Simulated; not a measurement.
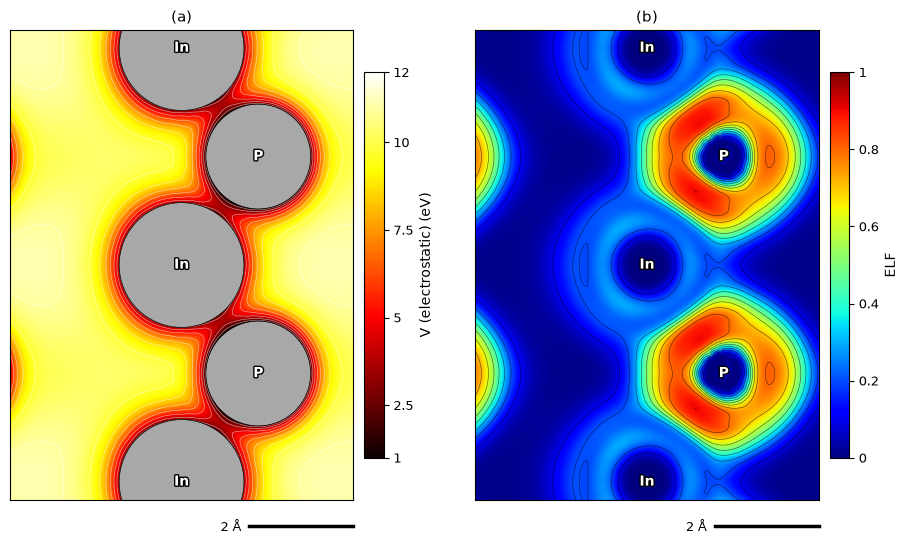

InP. (a) electrostatic potential energy of an electron; (b) electron localisation function on the (011) plane of the conventional cell. Grey discs cover the atomic cores in the potential map.

Space group F-43m.

The calculation used an electronic-structure code, DFT, PBE, plane-wave PAW, default files, scalar-relativistic, frozen cores.

Core electrons are frozen (PAW), and the valence fields are smoothed inside the atomic spheres.

### Describe what can be read from this map.

The section cuts through In and P sites. In–P (2.56 Å): the ELF peaks at about 0.90 in the valence shell of P, 0.9 Å from its nucleus, and is about 0.55 at the midpoint. Outside the cores the potential energy rises away from the atoms and is highest about 2.5 Å from the nearest atoms; its zero is arbitrary.

The run behind this (2 atoms in its input) took 24 s of wall time on one thread of Intel Xeon at 2.5 GHz (Skylake/Cascade Lake), with a peak memory of 0.41 GiB. The host was shared, and the program was a development build.
